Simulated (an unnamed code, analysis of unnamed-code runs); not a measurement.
# Where Sn_Ca puts its levels in the gap of CaO (Fm-3m)

Charge states of Sn_Ca in CaO (Fm-3m), set against the band edges. Model: a cell of 64 host atoms with 1 Ca taken out and 1 Sn put in.

Method: place-levels on LDA runs: charge-transition levels and formation energies with image-charge correction and potential alignment at the atomic sites, in the unnamed code.

## Step 1: The structure

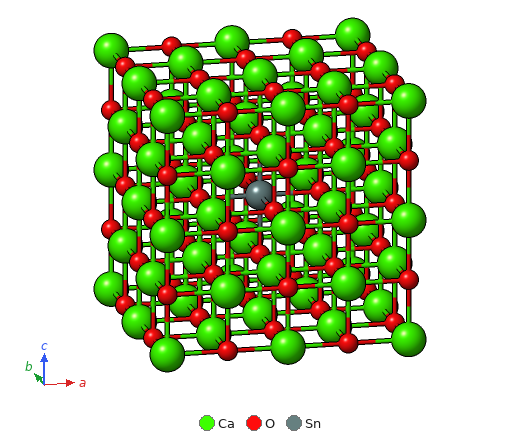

Start, viewed slightly off an axis; calcium green, oxygen red, tin teal. Some periodic images of atoms are drawn too.

The cell holds 64 atoms: 31 Ca, 32 O and 1 Sn. Cell: a = 9.416 Å, b = 9.416 Å, c = 9.416 Å, α = 90.0°, β = 90.0°, γ = 90.0°. It derives from CaO (space group Fm-3m). Nearest the centre at fractional (0.500, 0.500, 0.500): Sn57 at 0.00 Å, O63 at 2.35 Å, O62 at 2.35 Å, O61 at 2.35 Å, O31 at 2.35 Å, O46 at 2.35 Å, O53 at 2.35 Å, Ca58 at 3.33 Å.

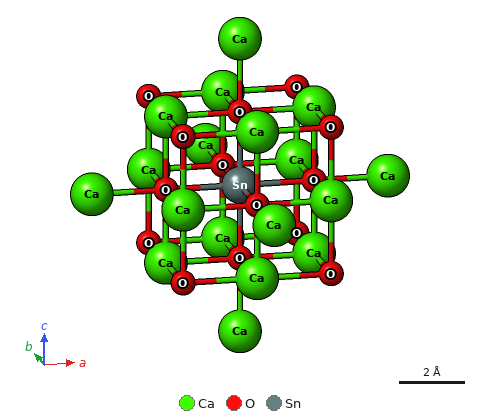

The atoms within 5 Å of the centre.

Coordinates:

```xyz
64
Lattice="9.4158 0.0000 0.0000 0.0000 9.4158 0.0000 0.0000 0.0000 9.4158" Properties=species:S:1:pos:R:3 pbc="T T T"
Ca    0.0000    0.0000    0.0000
Ca    0.0000    2.3540    2.3540
Ca    2.3540    0.0000    2.3540
Ca    2.3540    2.3540    0.0000
O     0.0000    0.0000    2.3540
O     0.0000    2.3540    0.0000
O     2.3540    0.0000    0.0000
O     2.3540    2.3540    2.3540
Ca    0.0000    0.0000    4.7079
Ca    0.0000    2.3540    7.0619
Ca    2.3540    0.0000    7.0619
Ca    2.3540    2.3540    4.7079
O     0.0000    0.0000    7.0619
O     0.0000    2.3540    4.7079
O     2.3540    0.0000    4.7079
O     2.3540    2.3540    7.0619
Ca    0.0000    4.7079    0.0000
Ca    0.0000    7.0619    2.3540
Ca    2.3540    4.7079    2.3540
Ca    2.3540    7.0619    0.0000
O     0.0000    4.7079    2.3540
O     0.0000    7.0619    0.0000
O     2.3540    4.7079    0.0000
O     2.3540    7.0619    2.3540
Ca    0.0000    4.7079    4.7079
Ca    0.0000    7.0619    7.0619
Ca    2.3540    4.7079    7.0619
Ca    2.3540    7.0619    4.7079
O     0.0000    4.7079    7.0619
O     0.0000    7.0619    4.7079
O     2.3540    4.7079    4.7079
O     2.3540    7.0619    7.0619
Ca    4.7079    0.0000    0.0000
Ca    4.7079    2.3540    2.3540
Ca    7.0619    0.0000    2.3540
Ca    7.0619    2.3540    0.0000
O     4.7079    0.0000    2.3540
O     4.7079    2.3540    0.0000
O     7.0619    0.0000    0.0000
O     7.0619    2.3540    2.3540
Ca    4.7079    0.0000    4.7079
Ca    4.7079    2.3540    7.0619
Ca    7.0619    0.0000    7.0619
Ca    7.0619    2.3540    4.7079
O     4.7079    0.0000    7.0619
O     4.7079    2.3540    4.7079
O     7.0619    0.0000    4.7079
O     7.0619    2.3540    7.0619
Ca    4.7079    4.7079    0.0000
Ca    4.7079    7.0619    2.3540
Ca    7.0619    4.7079    2.3540
Ca    7.0619    7.0619    0.0000
O     4.7079    4.7079    2.3540
O     4.7079    7.0619    0.0000
O     7.0619    4.7079    0.0000
O     7.0619    7.0619    2.3540
Sn    4.7079    4.7079    4.7079
Ca    4.7079    7.0619    7.0619
Ca    7.0619    4.7079    7.0619
Ca    7.0619    7.0619    4.7079
O     4.7079    4.7079    7.0619
O     4.7079    7.0619    4.7079
O     7.0619    4.7079    4.7079
O     7.0619    7.0619    7.0619
```

Known beforehand: the electronic dielectric constant, 3.86, and the static one, 15.75, from a response run on this crystal (DFPT, PBEsol) at that run's own cell.

The cell's shortest repeat is 9.4 Å.

## Step 2: The runs of each charge state

A transition level is the Fermi level at which two charge states cost the same, so each charge needs its own total energy, at its own relaxed structure.

Random displacements of about 0.05 Å break the site symmetry at the start, so that the relaxation can reach a distorted minimum if there is one. Forces are taken at the zone centre alone. The cell holds 1 electron fewer than the neutral one, with a uniform background that keeps it neutral on the whole. The electron count is odd, so at least one spin is unpaired; this run locks the moment at 1 μB.

The sampling was tested on the host first: at the k-points planned (1x1x1 Gamma-centred) its energy lies 0.051 eV an atom from the dense-mesh value, so the final energies take a denser sampling.

One state's input; the others differ in charge, spin, start and seed, and in occupations where the table says so.

qp1_M1.relax_smeared/input.yaml

```yaml
crystal:
  lattice:
    - [4.70791184, 0.0, 0.0]
    - [0.0, 4.70791184, 0.0]
    - [0.0, 0.0, 4.70791184]
  atoms:
    - { symbol: Ca, position: [0.0, 0.0, 0.0] }
    - { symbol: Ca, position: [0.0, 0.5, 0.5] }
    - { symbol: Ca, position: [0.5, 0.0, 0.5] }
    - { symbol: Ca, position: [0.5, 0.5, 0.0] }
    - { symbol: O, position: [0.0, 0.0, 0.5] }
    - { symbol: O, position: [0.0, 0.5, 0.0] }
    - { symbol: O, position: [0.5, 0.0, 0.0] }
    - { symbol: O, position: [0.5, 0.5, 0.5] }
  supercell: [2, 2, 2]
  defects: [{ substitution: { at: 56, symbol: Sn } }]
total_charge: 1
basis:
  ecutwfc: 420
  xc_grid: 2
hamiltonian:
  xc: lda
kpoints:
  mp_grid: { grid: [1, 1, 1] }
magnetization:
  spin_polarized: true
  initial_magnetization: 1
  spin_locking: { lock_magnetization: hard }
scf:
  occupations: { method: fermi_dirac, width: 0.01 }
  max_iter: 100
output:
  forces: true
  charged_corrections: { epsilon: 3.86, static_epsilon: 15.75 }
relax:
  f_tol: 0.01
  max_steps: 80
  random_displacement: { amplitude: 0.05, seed: 994 }
checkpoint:
  write: "../qp1_M1.relax_smeared.run"
  compress: false
  write_wavefunctions: true
  write_every: 100000
```

On the command line:

```console
> dft run input.yaml --threads 8 --pin off --max-ram 14131MiB --backend cpu --events-out ev --progress --plain --runs-dir out
```

The relaxed structure is kept and the sampling changed to a 2×2×2 shifted mesh.

The run of this state that the levels use, under LDA:

qp1_M1.point/input.yaml

```yaml
crystal:
  checkpoint: "../qp1_M1.relax_smeared.run"
  host: checkpoint
total_charge: 1
basis:
  ecutwfc: 420
  xc_grid: 2
hamiltonian:
  xc: lda
kpoints:
  mp_grid: { grid: [2, 2, 2], shift: [0.5, 0.5, 0.5] }
magnetization:
  spin_polarized: true
  initial_magnetization: 1
  spin_locking: { lock_magnetization: hard }
scf:
  occupations: { method: fermi_dirac, width: 0.01 }
  max_iter: 100
output:
  forces: true
  eigenvalues: true
  charged_corrections:
    epsilon: 3.86
    static_epsilon: 15.75
    defect_position: [0.5, 0.5, 0.5]
  eigenstates: { localisation: true }
  populations: true
  efg: {}
  band_densities: [{ bands: [v1, v1] }, { bands: [c1, c1] }]
  write_density: true
  write_potential: true
  volumetric_format: npy
  elf: true
checkpoint:
  write: "../qp1_M1.point.run"
  compress: false
  write_wavefunctions: false
  write_every: 100000
```

Relaxations under LDA at the zone centre alone; times on 8 threads of Arm Neoverse V1, shared host:

```
charge  moment (μB)  occupations    outcome  steps  largest displacement against the far atoms (Å)  time
     0            0  fermi-dirac  converged      5                                            0.11  17 s
    +1            1  fermi-dirac  converged      5                                            0.05  36 s
```

Single points under LDA at a 2×2×2 shifted mesh; times on 8 threads of Arm Neoverse V1, shared host:

```
charge  moment (μB)  occupations    outcome     time
     0            0  fermi-dirac  converged     56 s
    +1            1  fermi-dirac  converged  2.7 min
```

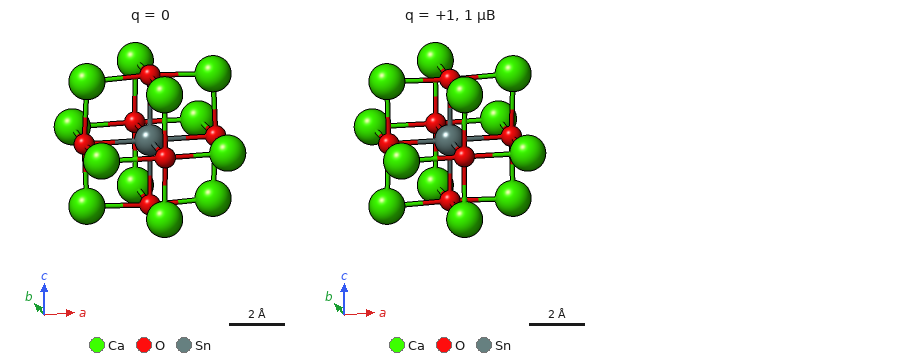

The structures near the centre after relaxation with LDA, by charge.

Distances (Å) from Sn57 to the nearest atoms after relaxation with LDA:

```
charge  moment (μB)      1.      2.      3.      4.      5.      6.
     0            0  O 2.46  O 2.46  O 2.46  O 2.46  O 2.46  O 2.46
    +1            1  O 2.30  O 2.30  O 2.30  O 2.30  O 2.31  O 2.31
```

## Step 3: Levels against the band edges, LDA

A charged cell interacts with its images and the background, and its potential has another zero than the host's. place-levels removes the first by a point-charge model, screened by the static dielectric constant since the ions have relaxed around the charge, and the second by comparing potentials at atoms far from the defect.

The host is a run of the defect-free crystal in the same cutoffs, grids and k-points, so that basis and sampling errors cancel in part in the differences. The host is run in a cell of 8 atoms on a matching mesh. Its band edges are searched through the zone by a band path, so the gap is smaller than, or equal to, that on the mesh. Chemical potentials are energies per atom of Ca (fcc) and Sn (alpha-Sn (diamond)), run with the same functional and cutoff.

levels.point.yaml

```yaml
host:
  run: host.point.run
states: [q0.point.run, qp1_M1.point.run]
geometry_from:
  q0.point.run: q0.relax_smeared.run
  qp1_M1.point.run: qp1_M1.relax_smeared.run
chemical_potentials:
  Ca:
    energy: -1772.602463
    dataset: <sha256 of the dataset>
  Sn:
    energy: -5879.513443
    dataset: "<sha256 of the dataset>"
epsilon: 3.86
static_epsilon: 15.75
vertical:
  - { from: qp1_M1.point.run, to: qp1_M1.point_neutral.run }
```

On the command line:

```console
> dft place-levels levels.point.yaml -- --threads 8 --pin off --max-ram 14131MiB
```

Numbers of over 12 decimals in the logs are rounded to 6 here.

Log:

```text
(+1/0) 1.906 eV above the valence edge, 1.545 eV under the conduction edge
formation energy of charge +1: +2.814 eV with the Fermi level at the valence edge
formation energy of charge 0: +4.720 eV with the Fermi level at the valence edge
vertical +1 to 0: no energy, since no alignment is typed
  the change from vertical[0].from (qp1_M1.point.run) to vertical[0].to (qp1_M1.point_neutral.run): by its potential at epsilon 3.86 it stands at 0.499 0.500 0.500, with an rms radius of about 2.0 Å (1.1 1.1 1.1 Å across the planes of the cell's vectors); [...]
  edges by lda, gap 3.451 eV; the host is sampled to repeats of 26.63 Å
  the defect's cells are sampled to repeats of 26.63 Å, like sampling
  charge +1: -78724.5682 eV with its correction of +0.241 eV, at epsilon 15.75, aligned at sites: +0.1037 eV, mean over 37 atomic sites at or beyond 4.71 Å from the defect at [0.5000, 0.5000, 0.5000], with +0.000000 for the charge's moments and without [...]
  charge 0: +0.000 eV for its dipole among its images, +0.000 omitted
  of states[1] (qp1_M1.point.run): it set out from the moments of a save, which an earlier run chose (saved_moments_taken)
  of vertical[0].from (qp1_M1.point.run): it set out from the moments of a save, which an earlier run chose (saved_moments_taken)
```

Run time: 0.28 s. Hardware: 8 threads of Arm Neoverse V1, shared host.

Levels between the charges placed, in eV above the valence top:

```
     gap (eV)  (+1/0)
LDA      3.45    1.91
```

Corrections by state:

```
charge  moment (μB)  image terms and alignment (eV)  band filling (eV)  ε used  over the lowest of its charge, as the program ranks them, band filling apart (eV)
    +1          1.0                           0.241                  -   15.75                                                                              0.000
     0          0.0                           0.000                  -       -                                                                              0.000
```

The charged structures listed were also run neutral, and place-levels reads from each pair, by the potential or the spins, how wide the charge is by which they differ; that can be the carrier of either run.

```
charge  rms radius (Å)  spread where it is widest against the cell (Å)  wide from (Å)  reading
    +1             2.0                                            1.13           1.63   narrow
```

The neutral runs of these pairs need not share the spin of the lowest neutral state, and very wide values only mean spread over the cell.

From the program's caveats on the states, each cut to its opening words:

- charge +1 (1 μB): it set out from the moments of a save, which an earlier run chose

The host's formation energy from the elements is -3.343 eV per atom; it sets how far the chemical potentials can move.

Limit set by the element alone; other compounds of these elements are not counted. Chemical potentials from the elements' reference states: Ca 0.00 eV, O -6.69 eV, Sn 0.00 eV. Formation energy by charge state (Ca-rich; gap 3.45 eV):

```
charge  at valence top (eV)  at conduction bottom (eV)  correction included (eV)
    +1                 2.81                       6.27                      0.24
     0                 4.72                       4.72                      0.00
```

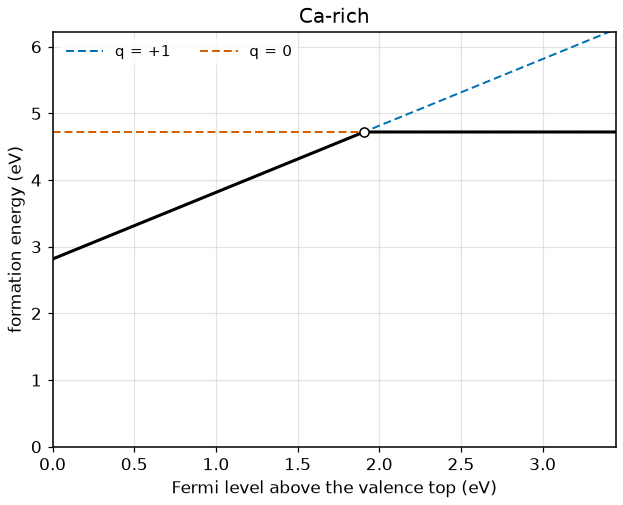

Formation energy against Fermi level; the thick line follows the lowest charge state and circles mark the transition levels.

Limit set by the element alone; other compounds of these elements are not counted. Chemical potentials from the elements' reference states: O 0.00 eV, Ca -6.69 eV, Sn 0.00 eV. Formation energy by charge state (O-rich; gap 3.45 eV):

```
charge  at valence top (eV)  at conduction bottom (eV)  correction included (eV)
    +1                -3.87                      -0.42                      0.24
     0                -1.97                      -1.97                      0.00
```

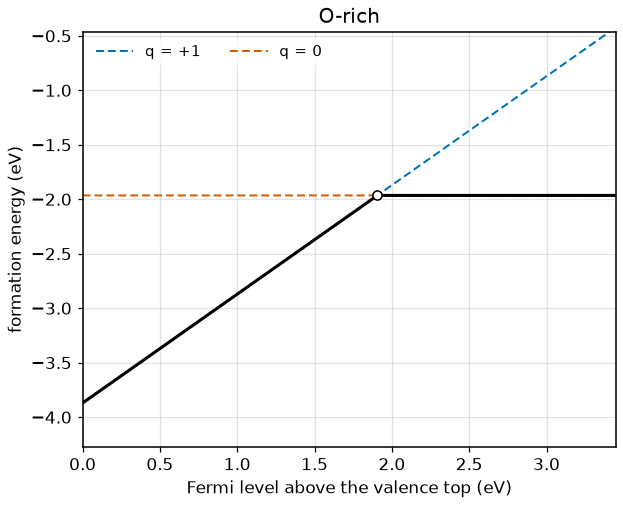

Formation energy against Fermi level; the thick line follows the lowest charge state and circles mark the transition levels.

Charge transition levels, in eV, zero at the valence-band top of the host:

```
       conduction bottom  valence top
Sn_Ca               3.45         0.00
```

```
        level  energy (eV)
Sn_Ca  (+1/0)         1.91
```

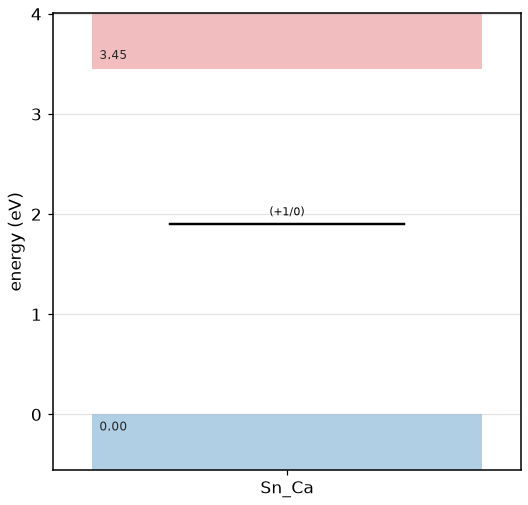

Charge transition levels. Shaded: valence and conduction bands.

## Step 4: Outcome

```json
{
 "gap of the host": "3.45 eV (LDA)",
 "level (plus 1/0)": "1.91 eV above the valence top",
 "lowest of the charges placed, just above the valence top (0.02 eV)": "+1",
 "lowest of the charges placed, just below the conduction bottom (0.02 eV)": "0",
 "lowest formation energy at mid-gap of the charges run, Ca-rich": "4.54 eV",
 "lowest formation energy at mid-gap of the charges run, O-rich": "-2.15 eV"
}
```

Of the charges placed (0 and +1), the lowest changes at 1.91 eV (+1/0) above the valence top, in a gap of 3.45 eV. Charges above +1 and below 0 were not placed, so these runs say nothing of levels that involve them. States placed: +1 at 1 μB; 0 at 0 μB. Other spin states or structures, where not listed, weren't placed. Sn is taken at its element; compounds, which aren't counted here, bound the chemical potentials and would shift these formation energies. The lowest formation energy (O-rich) is negative across the gap, so the defect would form by itself: these chemical potentials lie beyond what competing compounds allow, or the host is unstable against it. What this leaves open: LDA makes the gap too small and tends to spread out bound carriers; where a gas molecule sets a chemical potential or the host's formation energy, its binding is uncorrected; spin–orbit coupling, which can matter with heavy atoms, is left out; force components of up to 0.19 eV/Å remain in a run at the final settings.

[Logs are printed without paths, hosts, clocks, repeated set-up lines and the standing remarks that a program may print on its own settings, such as how far it seeks lower states.]

[Hosts, paths, dates, database ids (printed as entryN), source tags and the programs' standing remarks are cut or masked in the printed files.]

[Where a table of states has a column of steps, it counts the stored structures, which are thinned; the runs took as many ionic steps or more.]

[A defect's name tells the site on which it was built; relaxed atoms can leave that site.]

[For some hosts the program warned that the k-mesh of the response run may be too coarse for force constants and the static dielectric constant; such warnings are not shown here.]
